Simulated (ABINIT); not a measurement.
**Effective mass calculation of CsGeI$_{3}$ (part 1 of 3)**

- system: CsGeI$_{3}$ (R3m, 5 atoms in the cell)
- method: Kohn-Sham DFT of a periodic cell, LDA, PseudoDojo NC SR LDA v0.4.1 standard, no spin polarisation (ABINIT 10.8.3)

The structure derives from an entry of the Crystallography Open Database.

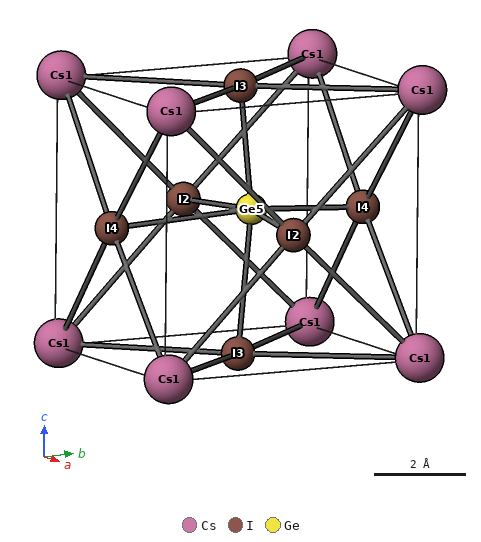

**Figure 1.** The structure (ball-and-stick view of the cell of the calculation, seen slightly off an axis; atoms are numbered from 1 in the order of the input). An atom can appear more than once, as a periodic image.

Input file:
```
# Datasets
ndtset 3

# Pseudopotentials
pp_dirpath "./"
pseudos "Cs.upf, I.upf, Ge.upf"

# Structure
acell 3*1.0
rprim
     7.8973544474     4.5595397162     6.6832054124
    -7.8973544474     4.5595397162     6.6832054124
     0.0000000000    -9.1190794321     6.6832054124
ntypat 3
znucl 55 53 32
natom 5
typat 1 2 2 2 3
xred
   0.0100000000   0.0100000000   0.0100000000
   0.9987400000   0.5069300000   0.5069300000
   0.5069300000   0.5069300000   0.9987400000
   0.5069300000   0.9987400000   0.5069300000
   0.5394300000   0.5394300000   0.5394300000

# Plane-wave basis
ecut 952.398519 eV

# Exchange and correlation
ixc 7

# Bands and occupations
occopt 1

# SCF cycle
nstep 80
diemac 6.0

# Output
iomode 3
prteig 0
prtebands 0

# Dataset 1: ground state
kptopt1 1
ngkpt1 4 4 4
nshiftk1 1
shiftk1 0.0 0.0 0.0
nband1 22
tolvrs1 1.0e-14
prtden1 1
prtwf1 0

# Datasets 2 and 3: the band edges
kptopt2 0
nkpt2 1
kpt2
  1/2 1/2 1/2
istwfk2 1*1
nband2 28
getden2 1
kptopt3 0
nkpt3 1
kpt3
  1/2 1/2 1/2
istwfk3 1*1
nband3 28
getden3 1

# Dataset 2: bands at fixed density
iscf2 -2
nbdbuf2 2
tolwfr2 1.0e-20
nstep2 200

# Dataset 3: effective masses
iscf3 -3
getwfk3 2
rfelfd3 2
rfdir3 1 1 1
nqpt3 1
qpt3 0.0 0.0 0.0
tolwfr3 1.0e-20
nbdbuf3 2
nstep3 200
efmas3 1
efmas_bands3 22 23
efmas_calc_dirs3 1
efmas_n_dirs3 5
efmas_dirs3
  1 0 0
  0 1 0
  0 0 1
  1 1 0
  1 1 1
efmas_ntheta3 40
prtwf3 0
prtden3 0
prtpot3 0
```

Launched with:
```bash
abinit run.abi > log 2>&1
```

Output:
```
.Version 10.8.3 of ABINIT
 DATASET    1 : space group R3 m (#160); Bravais hR (rhombohedral)
================================================================================
 Values of the parameters that define the memory need for DATASET  1.
     intxc =       0    ionmov =       0      iscf =       7    lmnmax =       8
     lnmax =       8     mgfft =      64  mpssoang =       4    mqgrid =    3010
     natom =       5  nloc_mem =       1    nspden =       1   nspinor =       1
    nsppol =       1      nsym =       6    n1xccc =    2501    ntypat =       3
    occopt =       1   xclevel =       1
       mpw =       14309          nfft =      262144          nkpt =          13
================================================================================
================================================================================

 DATASET    2 : space group R3 m (#160); Bravais hR (rhombohedral)
================================================================================
 Values of the parameters that define the memory need for DATASET  2.
     intxc =       0    ionmov =       0      iscf =      -2    lmnmax =       8
     lnmax =       8     mgfft =      64  mpssoang =       4    mqgrid =    3010
     natom =       5  nloc_mem =       1    nspden =       1   nspinor =       1
    nsppol =       1      nsym =       6    n1xccc =    2501    ntypat =       3
    occopt =       1   xclevel =       1
       mpw =       14334          nfft =      262144          nkpt =           1
================================================================================
================================================================================

 DATASET    3 : space group R3 m (#160); Bravais hR (rhombohedral)
================================================================================
 Values of the parameters that define the memory need for DATASET  3 (RF).
     intxc =       0      iscf =      -3    lmnmax =      32     lnmax =       8
     mgfft =      64  mpssoang =       4    mqgrid =    3010     natom =       5
  nloc_mem =       1    nspden =       1   nspinor =       1    nsppol =       1
      nsym =       6    n1xccc =    2501    ntypat =       3    occopt =       1
   xclevel =       1
      nfft =      262144          nkpt =           1
================================================================================
================================================================================

--------------------------------------------------------------------------------
------------- Echo of variables that govern the present computation ------------
--------------------------------------------------------------------------------
 -outvars: echo values of preprocessed input variables --------
            acell      1.0000000000E+00  1.0000000000E+00  1.0000000000E+00 Bohr
              amu      1.32905430E+02  1.26904470E+02  7.26100000E+01
           diemac      6.00000000E+00
             ecut      3.50000000E+01 Hartree
           getden1          0
           getden2          1
           getden3          1
           getwfk1          0
           getwfk2          0
           getwfk3          2
             iscf1          7
             iscf2         -2
             iscf3         -3
              ixc           7
           jdtset        1    2    3
           kptopt1          1
           kptopt2          0
           kptopt3          0
         kptrlatt        4    0    0      0    4    0      0    0    4
          kptrlen1     4.52235061E+01
          kptrlen2     3.00000000E+01
          kptrlen3     3.00000000E+01
            natom           5
            nband1         22
            nband2         28
            nband3         28
           nbdbuf1          0
           nbdbuf2          2
           nbdbuf3          2
           ndtset           3
            ngfft          64      64      64
             nkpt1         13
             nkpt2          1
             nkpt3          1
             nqpt1          0
             nqpt2          0
             nqpt3          1
            nstep1         80
            nstep2        200
            nstep3        200
             nsym           6
           ntypat           3
        optdriver1          0
        optdriver2          0
        optdriver3          1
           prtden1          1
           prtden2          1
           prtden3          0
        prtebands           0
           prteig           0
            prtwf1          0
            prtwf2          1
            prtwf3          0
           rfelfd1          0
           rfelfd2          0
           rfelfd3          2
            rprim      7.8973544474E+00  4.5595397162E+00  6.6832054124E+00
                      -7.8973544474E+00  4.5595397162E+00  6.6832054124E+00
                       0.0000000000E+00 -9.1190794321E+00  6.6832054124E+00
           shiftk1     0.00000000E+00  0.00000000E+00  0.00000000E+00
           shiftk2     5.00000000E-01  5.00000000E-01  5.00000000E-01
           shiftk3     5.00000000E-01  5.00000000E-01  5.00000000E-01
          spgroup         160
           tolvrs1     1.00000000E-14
           tolvrs2     0.00000000E+00
           tolvrs3     0.00000000E+00
           tolwfr1     0.00000000E+00
           tolwfr2     1.00000000E-20
           tolwfr3     1.00000000E-20
            typat      1  2  2  2  3
           useylm1          0
           useylm2          0
           useylm3          1
           xangst     -1.1307140058E-20  1.5875244436E-12  1.0609799993E-01
                       2.0553231696E+00  1.1866413853E+00  7.1177611552E+00
                      -1.5911665064E-16 -2.3732827704E+00  7.1177611552E+00
                      -2.0553231696E+00  1.1866413853E+00  7.1177611552E+00
                      -9.8918864389E-17  8.5636384715E-11  5.7232444102E+00
            xcart     -2.1367397976E-20  2.9999864166E-12  2.0049616237E-01
                       3.8839978908E+00  2.2424272280E+00  1.3450619213E+01
                      -3.0068689179E-16 -4.4848544553E+00  1.3450619213E+01
                      -3.8839978908E+00  2.2424272280E+00  1.3450619213E+01
                      -1.8692956238E-16  1.6182931352E-10  1.0815364487E+01
             xred      1.0000000000E-02  1.0000000000E-02  1.0000000000E-02
                       9.9874000000E-01  5.0693000000E-01  5.0693000000E-01
                       5.0693000000E-01  5.0693000000E-01  9.9874000000E-01
                       5.0693000000E-01  9.9874000000E-01  5.0693000000E-01
                       5.3943000000E-01  5.3943000000E-01  5.3943000000E-01
            znucl       55.00000   53.00000   32.00000

================================================================================

 chkinp: Checking input parameters for consistency, jdtset=   1.

 chkinp: Checking input parameters for consistency, jdtset=   2.

 chkinp: Checking input parameters for consistency, jdtset=   3.

================================================================================
== DATASET  1 ==================================================================

--- !DatasetInfo
iteration_state: {dtset: 1, }
dimensions: {natom: 5, nkpt: 13, mband: 22, nsppol: 1, nspinor: 1, nspden: 1, mpw: 14309, }
cutoff_energies: {ecut:  35.0, pawecutdg:  -1.0, }
electrons: {nelect:   4.40000000E+01, charge:   0.00000000E+00, occopt:   1.00000000E+00, tsmear:   1.00000000E-02, }
meta: {optdriver: 0, ionmov: 0, optcell: 0, iscf: 7, paral_kgb: 0, }
...

 Exchange-correlation functional for the present dataset will be:
  LDA: Perdew-Wang 92 LSD fit to Ceperley-Alder data - ixc=7
  J.P.Perdew and Y.Wang, PRB 45, 13244 (1992)

 Real(R)+Recip(G) space primitive vectors, cartesian coordinates (Bohr,Bohr^-1):
 R(1)=  7.8973544  4.5595397  6.6832054  G(1)=  0.0633123  0.0365534  0.0498763
 R(2)= -7.8973544  4.5595397  6.6832054  G(2)= -0.0633123  0.0365534  0.0498763
 R(3)=  0.0000000 -9.1190794  6.6832054  G(3)=  0.0000000 -0.0731068  0.0498763
 Unit cell volume ucvol=  1.4439052E+03 bohr^3
 Angles (23,13,12)=  8.86163930E+01  8.86163930E+01  8.86163930E+01 degrees

 getcut: wavevector=  0.0000  0.0000  0.0000  ngfft=  64  64  64
         ecut(hartree)=     35.000   => boxcut(ratio)=   2.12568

--- Pseudopotential description ------------------------------------------------
- pspini: atom type   1  psp file is ./Cs.upf
  55.00000   9.00000  201201                  znucl, zion, pspdat
12 -1012 3 -1 2328                            pspcod,pspxc,lmax,lloc,mmax
     nproj     2     2     2     2

- pspini: atom type   2  psp file is ./I.upf
  53.00000   7.00000  180309                  znucl, zion, pspdat
12 -1012 2 -1 1182                            pspcod,pspxc,lmax,lloc,mmax
     nproj     2     2     2     0

- pspini: atom type   3  psp file is ./Ge.upf
  32.00000  14.00000  201201                  znucl, zion, pspdat
12 -1012 2 -1 1524                            pspcod,pspxc,lmax,lloc,mmax
     nproj     2     2     2     0

   4.55591743E+03                                ecore*ucvol(ha*bohr**3)
--------------------------------------------------------------------------------

================================================================================

--- !BeginCycle
iteration_state: {dtset: 1, }
solver: {iscf: 7, nstep: 80, nline: 4, wfoptalg: 0, }
tolerances: {tolvrs: 1.00E-14, }
...

     iter   Etot(hartree)      deltaE(h)  residm     vres2
 ETOT  1  -142.59519263567    -1.426E+02 6.861E-01 1.764E+04
 ETOT  2  -146.32980102869    -3.735E+00 5.369E-02 4.890E+04
 ETOT  3  -151.09222693302    -4.762E+00 1.111E-01 5.196E+03
 ETOT  4  -151.71127121729    -6.190E-01 1.042E-01 1.220E+03
 ETOT  5  -151.71740525271    -6.134E-03 2.459E-02 1.322E+03
 ETOT  6  -151.73607689588    -1.867E-02 2.301E-03 1.273E+03
 ETOT  7  -151.80966211233    -7.359E-02 1.617E-04 6.187E+02
 ETOT  8  -151.82284828754    -1.319E-02 3.056E-05 4.484E+02
 ETOT  9  -151.83992062961    -1.707E-02 3.203E-05 2.621E+02
 ETOT 10  -151.86508130363    -2.516E-02 2.320E-04 2.465E+00
 ETOT 11  -151.86534427636    -2.630E-04 4.797E-05 7.838E-02
 ETOT 12  -151.86534893101    -4.655E-06 6.199E-07 1.173E-02
 ETOT 13  -151.86535061610    -1.685E-06 5.400E-07 2.912E-04
 ETOT 14  -151.86535067568    -5.958E-08 8.491E-09 2.561E-05
 ETOT 15  -151.86535068029    -4.606E-09 9.486E-09 3.870E-06
 ETOT 16  -151.86535068119    -9.042E-10 1.330E-10 3.166E-08
 ETOT 17  -151.86535068126    -7.282E-11 2.147E-10 1.520E-08
 ETOT 18  -151.86535068127    -7.077E-12 2.365E-12 3.125E-09
 ETOT 19  -151.86535068128    -6.139E-12 4.354E-12 1.088E-10
 ETOT 20  -151.86535068127     3.610E-12 5.616E-14 2.332E-10
 ETOT 21  -151.86535068128    -8.441E-12 9.200E-14 3.047E-11
 ETOT 22  -151.86535068128     3.695E-12 1.808E-15 1.047E-11
 ETOT 23  -151.86535068128     1.535E-12 2.306E-15 1.260E-12
 ETOT 24  -151.86535068128     1.990E-13 5.794E-17 1.101E-12
 ETOT 25  -151.86535068128    -2.160E-12 5.987E-17 7.714E-15

 At SCF step   25       vres2   =  7.71E-15 < tolvrs=  1.00E-14 =>converged.

 Cartesian components of stress tensor (hartree/bohr^3)
  sigma(1 1)=  4.86697033E-05  sigma(3 2)= -3.34256810E-14
  sigma(2 2)=  4.86697033E-05  sigma(3 1)=  0.00000000E+00
  sigma(3 3)=  4.90548822E-05  sigma(2 1)=  0.00000000E+00

--- !ResultsGS
iteration_state: {dtset: 1, }
comment   : Summary of ground state results
lattice_vectors:
- [  7.8973544,   4.5595397,   6.6832054, ]
- [ -7.8973544,   4.5595397,   6.6832054, ]
- [  0.0000000,  -9.1190794,   6.6832054, ]
lattice_lengths: [  11.30588,   11.30588,   11.30588, ]
lattice_angles: [ 88.616,  88.616,  88.616, ] # degrees, (23, 13, 12)
lattice_volume:   1.4439052E+03
convergence: {deltae: -2.160E-12, res2:  7.714E-15, residm:  5.987E-17, diffor: null, }
etotal    :  -1.51865351E+02
entropy   :   0.00000000E+00
fermie    :   7.00117849E-02
cartesian_stress_tensor: # hartree/bohr^3
- [  4.86697033E-05,   0.00000000E+00,   0.00000000E+00, ]
- [  0.00000000E+00,   4.86697033E-05,  -3.34256810E-14, ]
- [  0.00000000E+00,  -3.34256810E-14,   4.90548822E-05, ]
pressure_GPa:  -1.4357E+00
xred      :
- [  1.0000E-02,   1.0000E-02,   1.0000E-02, Cs]
- [  9.9874E-01,   5.0693E-01,   5.0693E-01,  I]
- [  5.0693E-01,   5.0693E-01,   9.9874E-01,  I]
- [  5.0693E-01,   9.9874E-01,   5.0693E-01,  I]
- [  5.3943E-01,   5.3943E-01,   5.3943E-01, Ge]
cartesian_forces: # hartree/bohr
- [ -3.62476849E-20,   1.86330988E-21,   8.01038682E-05, ]
- [  7.47913153E-04,   4.31807860E-04,  -3.22283968E-04, ]
- [ -6.39387727E-20,  -8.63615721E-04,  -3.22283968E-04, ]
- [ -7.47913153E-04,   4.31807860E-04,  -3.22283968E-04, ]
- [ -1.12561570E-20,   7.31710549E-21,   8.86748036E-04, ]
force_length_stats: {min:   8.01038682E-05, max:   9.21791229E-04, mean:   7.46445118E-04, }
...

 Integrated electronic density in atomic spheres:
 ------------------------------------------------
 Atom  Sphere_radius  Integrated_density
    1        2.00000          4.45091749
    2        2.00000          2.88606197
    3        2.00000          2.88606197
    4        2.00000          2.88606197
    5        2.00000         11.43233748
================================================================================

 ----iterations are completed or convergence reached----

 Mean square residual over all n,k,spin=   61.265E-20; max=  59.870E-18
 reduced coordinates (array xred) for    5 atoms
       0.010000000000      0.010000000000      0.010000000000
       0.998740000000      0.506930000000      0.506930000000
       0.506930000000      0.506930000000      0.998740000000
       0.506930000000      0.998740000000      0.506930000000
       0.539430000000      0.539430000000      0.539430000000
 rms dE/dt=  5.3359E-03; max dE/dt=  6.0915E-03; dE/dt below (all hartree)
    1      -0.000535431929     -0.000535431929     -0.000535431929
    2      -0.005721571721      0.006091498815      0.006091498815
    3       0.006091498815      0.006091498815     -0.005721571721
    4       0.006091498815     -0.005721571721      0.006091498815
    5      -0.005926400599     -0.005926400599     -0.005926400599

 cartesian coordinates (angstrom) at end:
    1     -0.00000000000000     0.00000000000159     0.10609799992879
    2      2.05532316959951     1.18664138534847     7.11776115522288
    3     -0.00000000000000    -2.37328277037743     7.11776115522288
    4     -2.05532316959951     1.18664138534847     7.11776115522288
    5     -0.00000000000000     0.00000000008564     5.72324441015882

 cartesian forces (hartree/bohr) at end:
    1     -0.00000000000000     0.00000000000000     0.00008010386821
    2      0.00074791315334     0.00043180786041    -0.00032228396817
    3     -0.00000000000000    -0.00086361572082    -0.00032228396815
    4     -0.00074791315334     0.00043180786041    -0.00032228396817
    5     -0.00000000000000     0.00000000000000     0.00088674803627
 frms,max,avg= 4.7200536E-04 8.8674804E-04   0.000E+00  0.000E+00  1.217E-08 h/b

 cartesian forces (eV/Angstrom) at end:
    1     -0.00000000000000     0.00000000000000     0.00411910651914
    2      0.03845924066350     0.02220445294986    -0.01657250796894
    3     -0.00000000000000    -0.04440890589972    -0.01657250796794
    4     -0.03845924066350     0.02220445294986    -0.01657250796894
    5     -0.00000000000000     0.00000000000000     0.04559841738668
 frms,max,avg= 2.4271492E-02 4.5598417E-02   0.000E+00  0.000E+00  6.257E-07 e/A
 length scales=  1.000000000000  1.000000000000  1.000000000000 bohr
              =  0.529177210544  0.529177210544  0.529177210544 angstroms
 Fermi (or HOMO) energy (hartree) =   0.07001   Average Vxc (hartree)=  -0.30563
 Eigenvalues (hartree) for nkpt=  13  k points:
 kpt#   1, nband= 22, wtk=  0.01563, kpt=  0.0000  0.0000  0.0000 (reduced coord)
  -0.84613   -0.84613   -0.84563   -0.84563   -0.84539   -0.71983   -0.41247   -0.37627
  -0.37627   -0.23296   -0.23296   -0.23279   -0.19018   -0.08887   -0.08887   -0.07779
   0.00398    0.00398    0.00956    0.01509    0.01569    0.01569
 prteigrs : prtvol=0 or 1, do not print more k-points.

--- !EnergyTerms
iteration_state     : {dtset: 1, }
comment             : Components of total free energy in Hartree
kinetic             :  8.14960481033070E+01
hartree             :  4.77283757156405E+01
xc                  : -4.01879195858721E+01
Ewald energy        : -8.14357883582507E+01
psp_core            :  3.15527452370736E+00
local_psp           : -1.25729612583531E+02
non_local_psp       : -3.68917284962803E+01
total_energy        : -1.51865350681280E+02
total_energy_eV     : -4.13246671476965E+03
band_energy         : -1.43249925866898E+01
...

 Cartesian components of stress tensor (hartree/bohr^3)
  sigma(1 1)=  4.86697033E-05  sigma(3 2)= -3.34256810E-14
  sigma(2 2)=  4.86697033E-05  sigma(3 1)=  0.00000000E+00
  sigma(3 3)=  4.90548822E-05  sigma(2 1)=  0.00000000E+00
```

Time and hardware: the ABINIT run behind this (5 atoms in its input) needed 8 min of wall time on one thread of Arm Neoverse V1. The host was shared, so the time is rough.
